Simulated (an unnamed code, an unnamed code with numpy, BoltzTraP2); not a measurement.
# Band extrema and thermoelectric coefficients of Ca2AsI, part 3 of 4

Wanted: the gap, valleys, effective masses and constant-relaxation-time transport of Ca2AsI.

unnamed code; DFT LDA, scalar-relativistic, plane waves, PAW.

So far, gap on the ground-state mesh (eV): step 2 (a first look on a coarse mesh) 1.46; step 3 (relaxation) 1.25; step 5 (tighter thresholds) 1.25; step 7 (curvature at the band edges) 1.25.

**8. Transport from the interpolated bands**

Boltzmann transport with one relaxation time: doping only moves the chemical potential, and τ drops out of the Seebeck and Hall coefficients.

This step: DFT LDA, scalar-relativistic, plane waves, PAW (unnamed code with numpy post-processing).

Numbers from this step:

```yaml
hole_density_of_states_mass_at_300_k: 1.93 m_e, all valleys
electron_density_of_states_mass_at_300_k: 1.04 m_e, all valleys; rough where light
gap_used: 1.217 eV
```

Rigid bands, constant relaxation time; rows that the mesh does not resolve are left out; y agrees with x. Transport, by row, the first 40 of 48 rows:

```
T (K)  doping (cm^-3, + holes)  mu - E_VBM (eV)  S x (uV/K)  S z (uV/K)  sigma/tau x (1/(Ω m s))  sigma/tau z (1/(Ω m s))  kappa_e/tau x (W/(m K s))  kappa_e/tau z (W/(m K s))  S² sigma/tau x (W/(m K² s))  S² sigma/tau z (W/(m K² s))  R_H, B along z (cm³/C)  Lorenz number (1e-8 V²/K²)  conductivity mass (m_e)  minority/majority carriers  mean S with tau ~ 1/DOS (uV/K)
  300                 -1.00e21            1.537       -32.6       -31.9                  5.91e19                  5.24e19                    4.23e14                    3.75e14                      6.27e10                      5.34e10                -0.00539                        2.38                    0.496                    1.00e-27                           -15.6
  300                 -3.00e20            1.365       -68.4         -68                  1.98e19                  1.78e19                    1.34e14                    1.20e14                      9.28e10                      8.25e10                 -0.0179                        2.25                    0.441                    2.60e-24                           -41.9
  300                 -1.00e20            1.283      -125.3      -125.4                  6.97e18                  6.27e18                    4.32e13                    3.88e13                      1.09e11                      9.87e10                 -0.0536                        2.06                    0.418                    1.90e-22                           -89.1
  300                 -3.00e19             1.23      -210.9      -211.4                  2.15e18                  1.93e18                    1.24e13                    1.11e13                      9.55e10                      8.61e10                  -0.178                        1.92                    0.408                    4.80e-21                          -167.7
  300                 -1.00e19            1.195      -299.7      -300.3                  7.21e17                  6.46e17                    4.03e12                    3.60e12                      6.48e10                      5.83e10                  -0.534                        1.86                    0.405                    5.60e-20                          -253.5
  300                 -3.00e18            1.162      -401.3        -402                  2.17e17                  1.94e17                    1.20e12                    1.07e12                      3.50e10                      3.14e10                   -1.78                        1.84                    0.404                    6.90e-19                          -353.9
  300                 -1.00e18            1.133      -495.4      -496.1                  7.24e16                  6.48e16                    3.98e11                    3.56e11                      1.78e10                      1.60e10                   -5.34                        1.83                    0.403                    6.30e-18                          -447.6
  300                 -1.00e17            1.073      -693.5      -694.3                  7.24e15                  6.48e15                    3.98e10                    3.56e10                       3.48e9                       3.12e9                   -53.3                        1.83                    0.403                    6.40e-16                          -645.6
  300                  1.00e17           0.1683       778.4       763.9                  2.33e15                  1.74e15                    1.37e10                     8.16e9                       1.41e9                       1.02e9                     152                        1.85                     1.32                    6.40e-16                           710.5
  300                  1.00e18           0.1087       580.2       565.6                  2.33e16                  1.74e16                    1.37e11                    8.15e10                       7.83e9                       5.56e9                    15.2                        1.85                     1.32                    6.40e-18                           512.3
  300                  3.00e18             0.08       485.8       471.2                  6.98e16                  5.21e16                    4.11e11                    2.44e11                      1.65e10                      1.16e10                    5.05                        1.86                     1.32                    7.00e-19                             418
  300                  1.00e19           0.0481       383.3       368.4                  2.32e17                  1.72e17                    1.37e12                    8.13e11                      3.40e10                      2.34e10                    1.51                        1.86                     1.33                    6.10e-20                           315.5
  300                  3.00e19           0.0173       291.8       276.4                  6.89e17                  5.09e17                    4.13e12                    2.42e12                      5.86e10                      3.89e10                   0.504                        1.89                     1.34                    6.20e-21                           224.5
  300                  1.00e20          -0.0217       198.8       181.1                  2.22e18                  1.60e18                    1.39e13                    7.85e12                      8.78e10                      5.26e10                    0.15                        1.96                      1.4                    4.10e-22                           132.3
  300                  3.00e20          -0.0692       129.2       105.1                  6.19e18                  4.16e18                    4.19e13                    2.11e13                      1.03e11                      4.59e10                  0.0492                        2.11                     1.53                    2.20e-23                            62.8
  300                  1.00e21          -0.1452        83.7        33.9                  1.75e19                  8.89e18                    1.33e14                    4.37e13                      1.23e11                      1.02e10                   0.014                        2.36                     1.93                    3.50e-25                             8.9
  600                 -1.00e21            1.529       -64.2       -62.9                  5.81e19                  5.15e19                    7.85e14                    6.90e14                      2.39e11                      2.03e11                 -0.0054                        2.25                    0.504                    3.60e-14                             -33
  600                 -3.00e20             1.35      -124.6      -123.7                  1.93e19                  1.73e19                    2.37e14                    2.11e14                      2.99e11                      2.64e11                  -0.018                        2.05                    0.454                    3.80e-12                           -84.3
  600                 -1.00e20            1.252        -201      -200.6                  6.69e18                  6.00e18                    7.70e13                    6.85e13                      2.70e11                      2.42e11                 -0.0539                        1.91                    0.436                    7.50e-11                            -155
  600                 -3.00e19            1.175      -297.4      -297.1                  2.04e18                  1.83e18                    2.27e13                    2.02e13                      1.80e11                      1.62e11                  -0.179                        1.85                    0.429                     1.10e-9                          -248.4
  600                 -1.00e19            1.113      -389.8      -389.6                  6.83e17                  6.13e17                    7.51e12                    6.68e12                      1.04e11                      9.31e10                  -0.538                        1.83                    0.427                     1.10e-8                          -339.8
  600                 -3.00e18             1.05      -492.8      -492.6                  2.05e17                  1.84e17                    2.25e12                    2.00e12                      4.99e10                      4.47e10                   -1.79                        1.82                    0.426                     1.30e-7                          -442.4
  600                 -1.00e18           0.9922      -587.2        -587                  6.85e16                  6.14e16                    7.49e11                    6.66e11                      2.36e10                      2.12e10                   -5.38                        1.82                    0.426                     1.10e-6                          -536.7
  600                 -1.00e17            0.873      -785.4      -785.3                  6.85e15                  6.15e15                    7.57e10                    6.70e10                       4.23e9                       3.79e9                   -53.7                        1.83                    0.426                     1.20e-4                            -735
  600                  1.00e17            0.404       908.6       844.8                  1.93e15                  1.09e15                    3.05e10                     8.79e9                       1.59e9                       7.80e8                     141                        2.35                     1.71                     1.20e-4                           804.8
  600                  1.00e18           0.2849       711.3       647.9                  1.93e16                  1.09e16                    2.76e11                    6.33e10                       9.75e9                       4.58e9                    14.1                        2.07                     1.71                     1.20e-6                           609.9
  600                  3.00e18            0.228       616.8       553.3                  5.78e16                  3.27e16                    8.27e11                    1.89e11                      2.20e10                      1.00e10                    4.71                        2.07                     1.71                     1.30e-7                           515.3
  600                  1.00e19           0.1654       513.5       449.8                  1.92e17                  1.08e17                    2.75e12                    6.27e11                      5.07e10                      2.20e10                    1.41                        2.07                     1.71                     1.10e-8                             412
  600                  3.00e19           0.1075       420.3       355.7                  5.74e17                  3.21e17                    8.25e12                    1.86e12                      1.01e11                      4.07e10                   0.468                        2.08                     1.73                     1.20e-9                           318.5
  600                  1.00e20           0.0414       321.5       253.9                  1.89e18                  1.02e18                    2.73e13                    5.98e12                      1.95e11                      6.61e10                   0.139                        2.11                     1.76                    1.00e-10                           218.8
  600                  3.00e20          -0.0251       239.7       163.9                  5.45e18                  2.72e18                    8.03e13                    1.62e13                      3.13e11                      7.31e10                  0.0447                        2.16                     1.86                    9.50e-12                           134.8
  600                  1.00e21          -0.1141       169.4        69.8                  1.67e19                  6.20e18                    2.47e14                    4.04e13                      4.79e11                      3.02e10                  0.0118                        2.25                     2.13                    5.10e-13                            63.5
  900                 -1.00e21            1.514       -93.2       -90.4                  5.67e19                  5.00e19                    1.08e15                    9.22e14                      4.92e11                      4.08e11                -0.00542                         2.1                    0.518                     1.90e-9                           -51.5
  900                 -3.00e20            1.322      -167.3      -165.6                  1.86e19                  1.66e19                    3.25e14                    2.83e14                      5.21e11                      4.55e11                 -0.0181                        1.93                    0.472                     7.60e-8                          -119.6
  900                 -1.00e20            1.204        -251      -249.7                  6.40e18                  5.72e18                    1.07e14                    9.35e13                      4.03e11                      3.57e11                 -0.0541                        1.84                    0.456                     1.00e-6                            -200
  900                 -3.00e19            1.099      -350.6      -349.4                  1.94e18                  1.74e18                    3.18e13                    2.79e13                      2.39e11                      2.12e11                   -0.18                        1.81                    0.451                     1.40e-5                            -298
  900                 -1.00e19             1.01      -443.9      -442.8                  6.50e17                  5.82e17                    1.06e13                    9.29e12                      1.28e11                      1.14e11                  -0.541                        1.81                    0.449                     1.30e-4                            -391
  900                 -3.00e18           0.9156      -546.5      -545.8                  1.96e17                  1.75e17                    3.40e12                    2.86e12                      5.84e10                      5.21e10                    -1.8                        1.89                    0.448                      0.0014                          -493.9
  900                 -1.00e18           0.8309      -634.7      -637.2                  6.62e16                  5.91e16                    1.72e12                    1.16e12                      2.67e10                      2.40e10                   -5.29                        2.68                    0.447                       0.013                          -586.3
  900                 -1.00e17           0.6945      -608.5      -711.2                  1.27e16                  1.07e16                    3.61e12                    1.42e12                       4.69e9                       5.41e9                   -23.4                        26.7                        -                        0.43                          -700.3
```

Mean of the diagonal. Table of Seebeck coefficient by p-type doping:

```
p-type doping (cm^-3)  300 K (μV/K)  600 K (μV/K)  900 K (μV/K)
               1.0e17           774           887          -284
               1.0e18           575           690           648
               3.0e18           481           596           654
               1.0e19           378           492           563
               3.0e19           287           399           470
               1.0e20           193           299           368
               3.0e20           121           214           278
               1.0e21          67.1           136           187
```

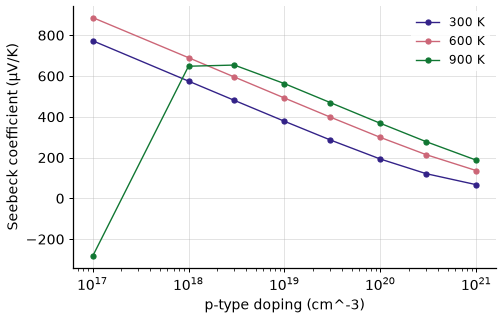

Seebeck coefficient against p-type doping.

The density of states has structure finer than the step of the table below, so its rows give means over 0.2 eV, whole bins alone (the curve runs from -1.5 to 2.7 eV). Peaks (eV: height): -1.24: 2.87, -0.84: 7.17, -0.68: 6.84, -0.34: 6.36, 2.66: 3.01.

Table of density of states by energy, zero at the valence-band maximum; means over each step:

```
energy (eV)  density of states (states/eV/cell)
       -1.4                                1.95
       -1.2                                2.16
       -1.0                                1.47
       -0.8                                5.97
       -0.6                                5.82
       -0.4                                3.90
       -0.2                                2.63
        0.0                               0.242
        0.2                                   0
        0.4                                   0
        0.6                                   0
        0.8                                   0
        1.0                                   0
        1.2                              0.0661
        1.4                               0.393
        1.6                               0.671
        1.8                               0.985
        2.0                                1.45
        2.2                                1.98
        2.4                                2.36
        2.6                                2.43
```

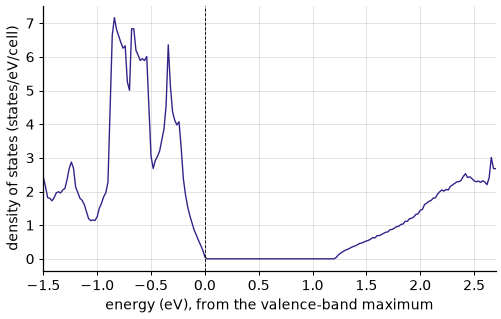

Density of states, plotted against energy.

The hot, lightly doped rows show conduction by both carriers. Its onset is set by the gap, which a semilocal level does not get right.

Settings: bands on 18×18×18 points, 3242 star functions (5 a point), sums on 120×120×120; no shift of the gap.

The thermal density-of-states mass of electrons, 1.0 mₑ, agrees with 1.0 mₑ from the curvature and the valley count.

Wall times in the study that this comes from, which may hold more runs than are used here (unnamed code, LDA, Ca2AsI, 4 atoms, cutoff 420 eV), all on 2 threads of Intel Xeon Platinum 8375C at 2.90GHz (Ice Lake), shared host:

| run | k-mesh | dense mesh | runs | wall time |
| --- | --- | --- | --- | --- |
| SCF | 6×6×6 | – | 1 | 3.6 s |
| cell relaxation | 9×9×9 | – | 3 | 12 to 45 s each |
| SCF, dense-mesh levels and bands, from a saved state | 9×9×9 | 18×18×18 | 1 | 28 s |
| SCF and states at listed k-points, from a saved state | 9×9×9 | – | 1 | 9.2 s |

[end of part 3 of 4]

[Launcher and loader lines and one remark on files are left out of these logs.]

[Logs are printed without paths, hosts, clocks, repeated set-up lines and the standing remarks that a program may print on its own settings, such as how far it seeks lower states.]

[Hosts, paths, dates, database ids (printed as entryN), source tags and the programs' standing remarks are cut or masked in the printed files.]
